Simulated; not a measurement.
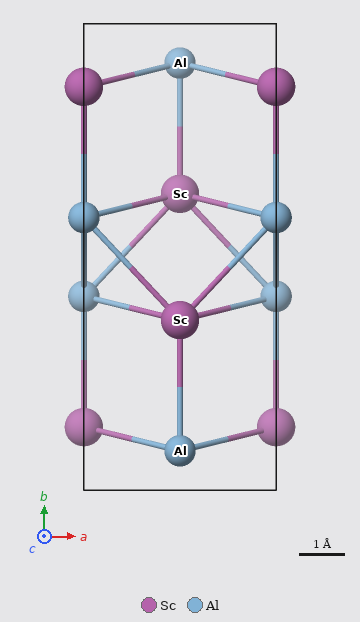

Figure 1. The structure (ball-and-stick view of the cell 2 times as large as that of the calculation, set on its symmetry axes, along the c axis).

## Run report: ScAl, single-point calculation

- system: ScAl (Cmcm, 4 atoms in the cell)
- method: DFT PBEsol, scalar-relativistic, plane waves, PAW, no spin polarisation

The structure derives from a Materials Project entry. It belongs to a series of runs on one base structure; here: the database's cell and atoms.

### The input
```yaml
crystal:
  lattice:
    - [2.163399, -5.250219, 0.0]
    - [2.163399, 5.250219, 0.0]
    - [0.0, 0.0, 3.771292]
  atoms:
    - { symbol: Sc, position: [0.864681, 0.135319, 0.25] }
    - { symbol: Sc, position: [0.135319, 0.864681, 0.75] }
    - { symbol: Al, position: [0.584505, 0.415495, 0.25] }
    - { symbol: Al, position: [0.415495, 0.584505, 0.75] }
basis:
  ecutwfc: 420
kpoints:
  mp_grid: { grid: [10, 10, 12] }
hamiltonian:
  xc: pbesol
scf:
  occupations: { method: gaussian, width: 0.1 }
output:
  forces: true
  stress: true
  eigenvalues: true
  populations: true
```

Hardware: 1 thread of Arm Neoverse V2, 24 GiB of memory available, shared host.

Command:
```bash
dft run input.yaml --threads 1 --pin off --max-ram 2560MiB --backend cpu --events-out ev --progress --plain --runs-dir out
```

### Log
```
Engine: dft, aarch64-unknown-linux-gnu
Pseudopotentials: kind: paw
Pseudopotential: Sc, paw, valence charge 11, recommended cutoff 420 eV (normal), Sc.paw
Pseudopotential: Al, paw, valence charge 3, recommended cutoff 420 eV (normal), Al.paw
Functional definition: PBEsol
  exchange = pbesol_x
  correlation = pbesol_c
Crystal: 4 atoms, lattice volume = 85.671 Å³
Basis set: ecut = 420 eV, 1691 PW (Γ), exchange–correlation on 80×80×54 points (8 copies of the dense FFT grid, shifted against one another)
Bands: 18, of which v1, the nominal top of the filled ones, is band 14 counted from 1 (13 counted from 0)
Symmetry: 8 space group operations
Space group: Cmcm (ITA 63), of the structure as read, at distance tolerance 4.4e-5 Å
k-points: 217 of 1200
Non-local potential: Sc, projectors of the file, l = 0: 3, l = 1: 2, l = 2: 3, l = 3: 1
Non-local potential: Al, projectors of the file, l = 0: 2, l = 1: 2, l = 2: 1
PAW form: soft (Blöchl's): semilocal exchange-correlation on the pseudo side does not see the compensation charge
PAW frozen core: Sc, regenerated for the run's functional, and the local potential with it (the file was generated under x = pbe(κ = 0.804, μ = 0.2195149727645171), c = pbe(β = 0.06672455060314922))
PAW frozen core: Al, regenerated for the run's functional, and the local potential with it (the file was generated under x = pbe(κ = 0.804, μ = 0.2195149727645171), c = pbe(β = 0.06672455060314922))
PAW one-centre angular grid: Sc, 590 points (default); XC on 64 Gauss nodes
PAW one-centre angular grid: Al, 110 points (default); XC on 64 Gauss nodes
Initial density: superposition of atomic densities (neutral atoms: chi_scale 0, normalization atom), corrected by the library's trained network
Initial wavefunctions: pseudopotential atomic-orbital guess
Functional: x = pbesol(κ = 0.804, μ = 0.12345679012345678), c = pbesol(β = 0.046)
SCF iter   1: F=—  HF=-5273.108684 eV  |F-HF|=—  |Δ(HF+E_count)|=         —  Δρ=3.09e-3  dr2=6.52e-3  ethr=1.77e-3  ⟨swp⟩=5.4  Hψ=19400  notcnv=0
preconditioner: auto → Kerker (q_TF=auto, 2.264 Å⁻¹)  [metal: Δε(μ)=0.005 eV  Ē_g=3.756 eV  σ=0.100 eV  W_gap=0.03  n_scr=12 (ndim 8)  ℏωp=13.9 eV  f_vac=0.000  D(μ)=3.74/eV (n_scr^D=26)]
SCF iter   2: F=—  HF=-5273.106734 eV  |F-HF|=—  |Δ(HF+E_count)|=   1.95e-3  Δρ=1.44e-3  dr2=1.71e-3  ethr=2.33e-5  ⟨swp⟩=2.5  Hψ=8721  notcnv=0  defer=1
SCF iter   3: F=—  HF=-5273.106409 eV  |F-HF|=—  |Δ(HF+E_count)|=   3.25e-4  Δρ=4.42e-4  dr2=2.29e-4  ethr=6.11e-6  ⟨swp⟩=2.7  Hψ=6614  notcnv=0  defer=1
SCF iter   4: F=—  HF=-5273.106363 eV  |F-HF|=—  |Δ(HF+E_count)|=   4.58e-5  Δρ=4.88e-5  dr2=2.55e-6  ethr=8.20e-7  ⟨swp⟩=2.0  Hψ=5090  notcnv=0  defer=1
SCF iter   5: F=—  HF=-5273.106364 eV  |F-HF|=—  |Δ(HF+E_count)|=   8.40e-7  Δρ=1.26e-5  dr2=1.37e-7  ethr=9.09e-9  ⟨swp⟩=2.0  Hψ=5181  notcnv=0  defer=1
SCF iter   6: F=-5273.106364 eV  HF=-5273.106364 eV  |F-HF|=8.75e-9  |Δ(HF+E_count)|=   3.55e-8  Δρ=3.19e-6  dr2=1.14e-8  ethr=3.57e-10  ⟨swp⟩=4.0  Hψ=12753  notcnv=0
SCF 1 converged in 6 iterations: F = -5273.106364 eV  dr2 = 1.14e-8
  greatest PAW one-centre occupation: 0.998 electrons in one spin orbital (limit 2), on the Sc atom at site 1 (counted from 0), in its partial waves of l = 0
```

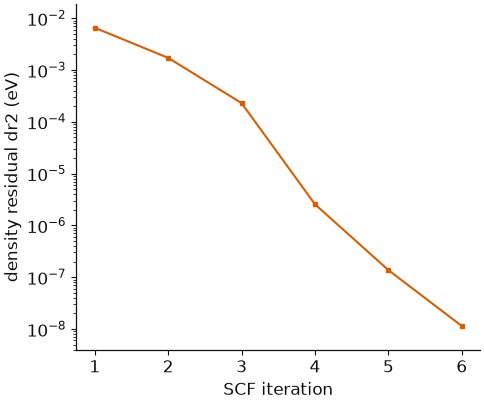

Figure 2. Convergence of the self-consistent field: density residual dr2 against the SCF iteration. The residual falls at every step.

```
SCF converged after 6 iterations
Free energy (F): -5273.106364 eV
Harris-Foulkes:  -5273.106364 eV  (|F-HF|=8.75e-9)
Internal energy: -5273.087486 eV  (E = F + TS)
E sigma→0 (E₀):  -5273.096925 eV
Entropy (-TS):   -0.018878 eV (-4.720 meV/atom)
Fermi energy:    7.697543 eV
--- Per-component energies (eV) ---
  E_band       = -346.118575
  E_kinetic    = 564.018643
  E_local      = -1920.474998  (includes V_loc(G=0)·N_el)
  E_nonlocal   = 188.776406
  E_hartree    = 686.980368
  E_xc         = -284.158488
  E_vxc        = -313.569942  (∫ρ·V_xc dr)
  E_paw        = -2773.576689  (= ΣΔE_a)
  E_vpaw       = -238.830144  (= ΣTr[D̂ρ^β])
  E_aug_tail   = 0.000014  (compensation charges beyond the density's cutoff)
  E_ewald      = -1734.949070
  E_core_change = 0.296328  (= ΣΔE_core)
  E_smearing   = -0.018878  (= −TS)
  E_closure    = -0.000000  (closes the sum)
  Σ components = -5273.106364   (vs F -5273.106364, Δ=0.00e0)
--- Forces (eV/Å), atoms counted from 1 ---
  atom   1  Sc     0.00000000    -0.00054397     0.00000000
  atom   2  Sc    -0.00000000     0.00054397     0.00000000
  atom   3  Al     0.00000000    -0.07234445     0.00000000
  atom   4  Al    -0.00000000     0.07234445     0.00000000
  max |Σ_I F_I| component: 0.00e0 eV/Å
--- Stress (GPa, compression-positive) ---
       -2.837017       0.000000      -0.000000
        0.000000      -1.771622       0.000000
       -0.000000       0.000000      -1.642324
  P = ⅓ Tr σ = -2.0837 GPa (-20.837 kbar)
--- Band table (eV; the first three rows and the last of 217) ---
  k-point 0: bands = ["-41.5361", "-41.5177", "-20.3097", "-20.2614", "-20.2486", "-20.2218", "-20.1797", "-20.1696", "-0.0923", "4.3280", "5.9213", "6.9951", "7.4186", "8.0585", "8.5845", "8.7406", "9.6703", "9.6892"]
  k-point 1: bands = ["-41.5355", "-41.5179", "-20.3074", "-20.2608", "-20.2485", "-20.2248", "-20.1812", "-20.1738", "-0.0169", "4.3846", "5.9709", "6.9914", "7.1596", "8.0580", "8.5615", "8.5635", "9.6723", "9.6819"]
  k-point 2: bands = ["-41.5341", "-41.5182", "-20.3006", "-20.2592", "-20.2482", "-20.2326", "-20.1859", "-20.1855", "0.2077", "4.5333", "6.1146", "6.4829", "6.9821", "8.0333", "8.2081", "8.5126", "9.6033", "9.7269"]
  k-point 216: bands = ["-41.5238", "-41.5238", "-20.2997", "-20.2997", "-20.2498", "-20.2498", "-20.1882", "-20.1882", "2.9378", "2.9378", "5.0532", "5.0532", "7.4769", "7.4769", "8.1758", "8.1758", "9.3056", "9.3056"]
--- Löwdin populations: 4 sites ---
  site symbol       q [e]
     0     Sc     10.2582
     1     Sc     10.2582
     2     Al      3.6600
     3     Al      3.6600
  spilling = 0.005846 (of n_electrons = 28.000000)
```

### File populations.tsv
```
# site	symbol	l	j	q
# orbitals = lowdin
# n_electrons = 28.000000
# spilling = 0.005846
0	Sc	0_3S	-	1.945480
0	Sc	0_4S	-	0.484927
0	Sc	1_3P	-	5.987813
0	Sc	2_3D	-	1.839971
1	Sc	0_3S	-	1.945480
1	Sc	0_4S	-	0.484927
1	Sc	1_3P	-	5.987813
1	Sc	2_3D	-	1.839971
2	Al	0_3S	-	1.051431
2	Al	1_3P	-	2.608534
3	Al	0_3S	-	1.051431
3	Al	1_3P	-	2.608534
```

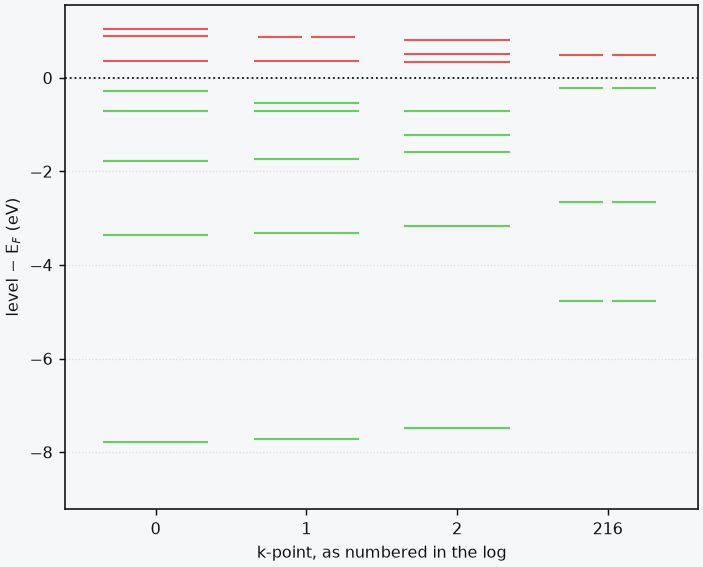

Figure 3. Kohn–Sham levels near the Fermi level (dotted) at the few k-points that the log prints; levels within 0.02 eV of each other stand side by side. The system is metallic on the full mesh.

### Results in brief

| quantity | value |
| --- | --- |
| outcome | converged |
| space group (tolerance 0.01 Å) | Cmcm (63) |
| electrons treated | 28 |
| free energy | −5273.1064 eV |
| Fermi energy | 7.698 eV |
| gap on the k-point mesh | none (metallic) |
| pressure | −2.08 GPa |
| largest force (length of the vector) | 0.072 eV/Å |
| wall time | 18 s |
| peak memory | 0.53 GiB |
